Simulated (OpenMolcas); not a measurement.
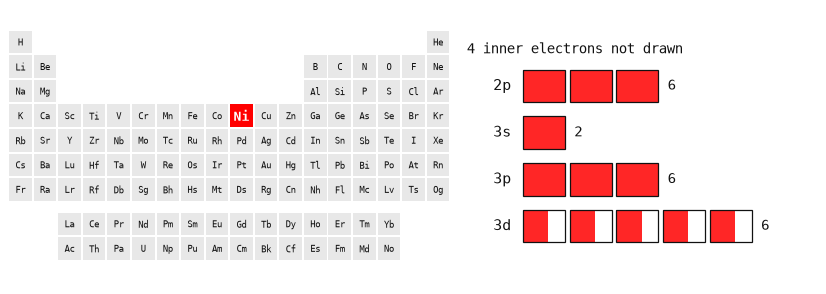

Left, the place of nickel in the periodic table; right, the outer shells of the leading configuration of the lowest level: a box for each of the 2l + 1 orbitals, shaded by the share of the shell that is filled, with the electron count at the right.

Multiconfigurational calculation, with input and output: Ni⁴⁺

System: Ni⁴⁺, among 6 point charges of −2 e at 1.85 Å, trigonal antiprism (D3d), axial distortion 1.16, whose field is part of the energies.
Method: state-averaged SS-CASPT2, IPEA shift 0.25, imaginary shift 0.1 hartree, closed shells 3s 3p correlated, active space 6 electrons in the shell 3d, basis ANO-RCC-VTZP, DKH2 scalar Hamiltonian, spin-orbit coupling by RASSI with atomic mean-field integrals (OpenMolcas).

Input:
```
&GATEWAY
Coord
1

Ni 0.0 0.0 0.0
Basis=ANO-RCC-VTZP
Group=XYZ
NoMove
AngMom=0.0 0.0 0.0
AMFI
XField
3 Angstrom 0
0.000000 1.655532 0.825659 -2.000000
1.433733 -0.827766 0.825659 -2.000000
1.433733 0.827766 -0.825659 -2.000000
&SEWARD
&RASSCF
FileOrb=start.orb
Symmetry=1
Spin=5
nActEl=6 0 0
Inactive=3 6
Ras2=5 0
CIRoot=5 5 1
SDav=5
CIMx=300
Iter=120 100
PrWF=0.3
OrbListing=Nothing
MaxOrb=0
>>> COPY $Project.JobIph JOB001
&RASSCF
FileOrb=start.orb
Symmetry=1
Spin=3
nActEl=6 0 0
Inactive=3 6
Ras2=5 0
CIRoot=45 45 1
SDav=45
CIMx=300
Iter=120 100
PrWF=0.3
OrbListing=Nothing
MaxOrb=0
>>> COPY $Project.JobIph JOB002
&RASSCF
FileOrb=start.orb
Symmetry=1
Spin=1
nActEl=6 0 0
Inactive=3 6
Ras2=5 0
CIRoot=50 50 1
SDav=50
CIMx=300
Iter=120 100
PrWF=0.3
OrbListing=Nothing
MaxOrb=0
>>> COPY $Project.JobIph JOB003
&RASSI
NrOfJobIphs=3 5 45 50
1 2 3 4 5
1 2 3 4 5 6 7 8 9 10 11 12 13 14 15 16 17 18 19 20 21 22 23 24 25 26 27
28 29 30 31 32 33 34 35 36 37 38 39 40 41 42 43 44 45
1 2 3 4 5 6 7 8 9 10 11 12 13 14 15 16 17 18 19 20 21 22 23 24 25 26 27
28 29 30 31 32 33 34 35 36 37 38 39 40 41 42 43 44 45 46 47 48 49 50
IphNames
JOB001
JOB002
JOB003
EJob
SpinOrbit
DIPRint=1.0
SOCoupling=1000.0
Subsets=2
Property=9
'ANGMOM' 1 'ANGMOM' 2 'ANGMOM' 3 'MLTPL  1' 1 'MLTPL  1' 2 'MLTPL  1' 3
'AMFI' 1 'AMFI' 2 'AMFI' 3
SOProperty=3
'ANGMOM' 1 'ANGMOM' 2 'ANGMOM' 3
>>> COPY JOB001 $Project.JobIph
&CASPT2
Multistate=5 1 2 3 4 5
NoMult
Frozen=2 3
IPEA=0.25
Imaginary=0.1
MaxIter=60
WThr=0.0 0.3 0.05
PrWF=0.5
NoMix
>>> COPY JOB002 $Project.JobIph
&CASPT2
Multistate=45 1 2 3 4 5 6 7 8 9 10 11 12 13 14 15 16 17 18 19 20 21 22
23 24 25 26 27 28 29 30 31 32 33 34 35 36 37 38 39 40 41 42 43 44 45
NoMult
Frozen=2 3
IPEA=0.25
Imaginary=0.1
MaxIter=60
WThr=0.0 0.3 0.05
PrWF=0.5
NoMix
>>> COPY JOB003 $Project.JobIph
&CASPT2
Multistate=50 1 2 3 4 5 6 7 8 9 10 11 12 13 14 15 16 17 18 19 20 21 22
23 24 25 26 27 28 29 30 31 32 33 34 35 36 37 38 39 40 41 42 43 44 45 46
47 48 49 50
NoMult
Frozen=2 3
IPEA=0.25
Imaginary=0.1
MaxIter=60
WThr=0.0 0.3 0.05
PrWF=0.5
NoMix
```

The file start.orb holds starting orbitals from an earlier step. A driver script formed the levels outside the program, from RASSI's spin-orbit matrix and the CASPT2 energies (for multi-state variants, the effective Hamiltonian), averaged over the components of each term or state. The log and the time are those of the CASPT2 step.

Hardware: 1 thread of Arm Neoverse V1, 24 GiB of memory available, shared host.

Run as:
```bash
OMP_NUM_THREADS=1 MOLCAS_MEM=1689 MOLCAS_PROJECT=a pymolcas a.inp > a.log  # once for each step of the input, in one work folder
```

The program's output (extracts):
```
--- CASPT2 ---
Orbital specifications:
      -----------------------

      Symmetry species                           1   2
                                                ag  au
      Frozen orbitals                            2   3
      Inactive orbitals                          1   3
      Active orbitals                            5   0
      Secondary orbitals                        22  23
      Deleted orbitals                           0   0
      Number of basis functions                 30  29
Type of calculation                        SS-CASPT2
      Fock operator                              state-specific
      IPEA shift                                 0.25
      Real shift                                 0.00
      Imaginary shift                            0.10
      The input orbitals will be transformed to quasi-canonical
Reference energy:       -1528.8130528381
      E2 (Non-variational):      -0.4573063412
      Shift correction:          -0.0000461392
      E2 (Variational):          -0.4573524804
      Total energy:           -1529.2704053185
      Residual norm:              0.0000004656
      Reference weight:           0.96083
      Contributions to the CASPT2 correlation energy
      Active & Virtual Only:         -0.1244328987
      One Inactive Excited:          -0.2340287149
      Two Inactive Excited:          -0.0988447275
Reference energy:       -1528.8025389185
      E2 (Non-variational):      -0.4574214495
      Shift correction:          -0.0000462152
      E2 (Variational):          -0.4574676647
      Total energy:           -1529.2600065831
      Residual norm:              0.0000007415
      Reference weight:           0.96081
      Contributions to the CASPT2 correlation energy
      Active & Virtual Only:         -0.1243268835
      One Inactive Excited:          -0.2341097705
      Two Inactive Excited:          -0.0989847954
::    CASPT2 Root  1     Total energy:  -1529.27040532
::    CASPT2 Root  2     Total energy:  -1529.26000658
::    CASPT2 Root  3     Total energy:  -1529.25991666
::    CASPT2 Root  4     Total energy:  -1529.23724795
::    CASPT2 Root  5     Total energy:  -1529.23734722
--- CASPT2 ---
Orbital specifications:
      -----------------------

      Symmetry species                           1   2
                                                ag  au
      Frozen orbitals                            2   3
      Inactive orbitals                          1   3
      Active orbitals                            5   0
      Secondary orbitals                        22  23
      Deleted orbitals                           0   0
      Number of basis functions                 30  29
Type of calculation                        SS-CASPT2
      Fock operator                              state-specific
      IPEA shift                                 0.25
      Real shift                                 0.00
      Imaginary shift                            0.10
      The input orbitals will be transformed to quasi-canonical
Reference energy:       -1528.6745601532
      E2 (Non-variational):      -0.4660253310
      Shift correction:          -0.0000460306
      E2 (Variational):          -0.4660713616
      Total energy:           -1529.1406315148
      Residual norm:              0.0000001679
      Reference weight:           0.96012
      Contributions to the CASPT2 correlation energy
      Active & Virtual Only:         -0.1275533932
      One Inactive Excited:          -0.2419054529
      Two Inactive Excited:          -0.0965664849
Reference energy:       -1528.6745375212
      E2 (Non-variational):      -0.4651863176
      Shift correction:          -0.0000458219
      E2 (Variational):          -0.4652321395
      Total energy:           -1529.1397696607
      Residual norm:              0.0000001898
      Reference weight:           0.96027
      Contributions to the CASPT2 correlation energy
      Active & Virtual Only:         -0.1264914552
      One Inactive Excited:          -0.2450107256
      Two Inactive Excited:          -0.0936841368
::    CASPT2 Root  1     Total energy:  -1529.14063151
::    CASPT2 Root  2     Total energy:  -1529.13976966
::    CASPT2 Root  3     Total energy:  -1529.13974810
::    CASPT2 Root  4     Total energy:  -1529.13620492
::    CASPT2 Root  5     Total energy:  -1529.13615865
::    CASPT2 Root  6     Total energy:  -1529.13572913
::    CASPT2 Root  7     Total energy:  -1529.13327738
::    CASPT2 Root  8     Total energy:  -1529.13324904
::    CASPT2 Root  9     Total energy:  -1529.12853943
::    CASPT2 Root 10     Total energy:  -1529.12846347
::    CASPT2 Root 11     Total energy:  -1529.12503641
::    CASPT2 Root 12     Total energy:  -1529.12857523
::    CASPT2 Root 13     Total energy:  -1529.13019418
::    CASPT2 Root 14     Total energy:  -1529.13025068
::    CASPT2 Root 15     Total energy:  -1529.11796583
::    CASPT2 Root 16     Total energy:  -1529.11803739
::    CASPT2 Root 17     Total energy:  -1529.11960571
::    CASPT2 Root 18     Total energy:  -1529.11833028
::    CASPT2 Root 19     Total energy:  -1529.11432295
::    CASPT2 Root 20     Total energy:  -1529.11434700
::    CASPT2 Root 21     Total energy:  -1529.11409734
::    CASPT2 Root 22     Total energy:  -1529.11040080
::    CASPT2 Root 23     Total energy:  -1529.10604586
::    CASPT2 Root 24     Total energy:  -1529.10601815
::    CASPT2 Root 25     Total energy:  -1529.09693049
::    CASPT2 Root 26     Total energy:  -1529.09690044
::    CASPT2 Root 27     Total energy:  -1529.09222013
::    CASPT2 Root 28     Total energy:  -1529.09224866
::    CASPT2 Root 29     Total energy:  -1529.09105304
::    CASPT2 Root 30     Total energy:  -1529.08988871
--- CASPT2 ---
Orbital specifications:
      -----------------------

      Symmetry species                           1   2
                                                ag  au
      Frozen orbitals                            2   3
      Inactive orbitals                          1   3
      Active orbitals                            5   0
      Secondary orbitals                        22  23
      Deleted orbitals                           0   0
      Number of basis functions                 30  29
Type of calculation                        SS-CASPT2
      Fock operator                              state-specific
      IPEA shift                                 0.25
      Real shift                                 0.00
      Imaginary shift                            0.10
      The input orbitals will be transformed to quasi-canonical
Reference energy:       -1528.6180849106
      E2 (Non-variational):      -0.4651854306
      Shift correction:          -0.0000448170
      E2 (Variational):          -0.4652302476
      Total energy:           -1529.0833151583
      Residual norm:              0.0000000931
      Reference weight:           0.96065
      Contributions to the CASPT2 correlation energy
      Active & Virtual Only:         -0.1267703062
      One Inactive Excited:          -0.2464640065
      Two Inactive Excited:          -0.0919511179
Reference energy:       -1528.6167866550
      E2 (Non-variational):      -0.4672425146
      Shift correction:          -0.0000455592
      E2 (Variational):          -0.4672880738
      Total energy:           -1529.0840747287
      Residual norm:              0.0000001227
      Reference weight:           0.96023
      Contributions to the CASPT2 correlation energy
      Active & Virtual Only:         -0.1268400265
      One Inactive Excited:          -0.2500550414
      Two Inactive Excited:          -0.0903474467
::    CASPT2 Root  1     Total energy:  -1529.08331516
::    CASPT2 Root  2     Total energy:  -1529.08407473
::    CASPT2 Root  3     Total energy:  -1529.07398441
::    CASPT2 Root  4     Total energy:  -1529.07375628
::    CASPT2 Root  5     Total energy:  -1529.07609344
::    CASPT2 Root  6     Total energy:  -1529.07268498
::    CASPT2 Root  7     Total energy:  -1529.07303047
::    CASPT2 Root  8     Total energy:  -1529.06842296
::    CASPT2 Root  9     Total energy:  -1529.06852571
::    CASPT2 Root 10     Total energy:  -1529.06423668
::    CASPT2 Root 11     Total energy:  -1529.06396425
::    CASPT2 Root 12     Total energy:  -1529.06224821
::    CASPT2 Root 13     Total energy:  -1529.06418427
::    CASPT2 Root 14     Total energy:  -1529.05601598
::    CASPT2 Root 15     Total energy:  -1529.05667640
::    CASPT2 Root 16     Total energy:  -1529.05605330
::    CASPT2 Root 17     Total energy:  -1529.05577911
::    CASPT2 Root 18     Total energy:  -1529.05278208
::    CASPT2 Root 19     Total energy:  -1529.05289647
::    CASPT2 Root 20     Total energy:  -1529.04945008
::    CASPT2 Root 21     Total energy:  -1529.04936854
::    CASPT2 Root 22     Total energy:  -1529.04926383
::    CASPT2 Root 23     Total energy:  -1529.04103982
::    CASPT2 Root 24     Total energy:  -1529.04269147
::    CASPT2 Root 25     Total energy:  -1529.04264524
::    CASPT2 Root 26     Total energy:  -1529.02363510
::    CASPT2 Root 27     Total energy:  -1529.02377274
::    CASPT2 Root 28     Total energy:  -1529.01553150
::    CASPT2 Root 29     Total energy:  -1529.00781279
::    CASPT2 Root 30     Total energy:  -1529.00703822
```

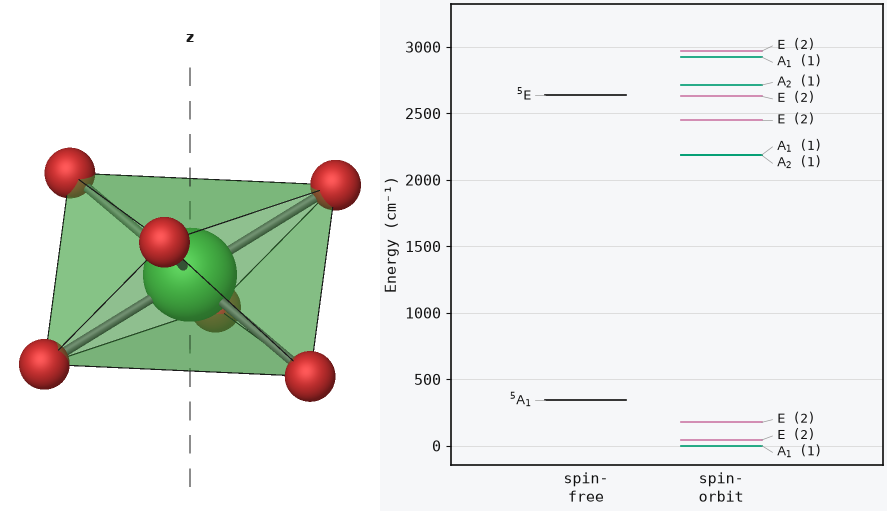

Ni⁴⁺ (3d⁶) among 6 point charges of −2 e at 1.85 Å, arranged as: trigonal antiprism (D3d), axial distortion 1.16, with its levels. Labels give the representation in O, Td, D4 or D3 as the site allows (double group for half-integer spin) where it could be assigned and, in brackets, the degeneracy; spin-free states, where drawn, share the zero of the spin-orbit levels. The ground level is A₁, non-degenerate, 100 % from states of spin multiplicity 5. The next level lies at 42 cm⁻¹ (E). The lowest spin-free state is ⁵A₁, from the free-ion D term; of the same spin there follows at 2,290 cm⁻¹ (⁵E) above it.

Summary:

```tsv
quantity	value
outcome	converged
energy of the lowest spin-free term	−1529.27041 hartree
energy of the lowest spin-orbit level	−1529.27196 hartree
CASPT2 correlation energy	−0.4574 hartree
largest spread among components of a term	75.8 cm⁻¹
lowest reference weight	0.950
wall time	12 s
```

Notes:

The components of ¹E, which symmetry makes degenerate, are split by 76 cm⁻¹ in CASPT2, and those of 3 more by over 50 cm⁻¹. This is an artefact; the levels of such states rest on averages and are uncertain by about as much. To bear in mind: point charges lack covalency, field too small at true ligand charges; small active space favours high spin, ground spin may be wrong.
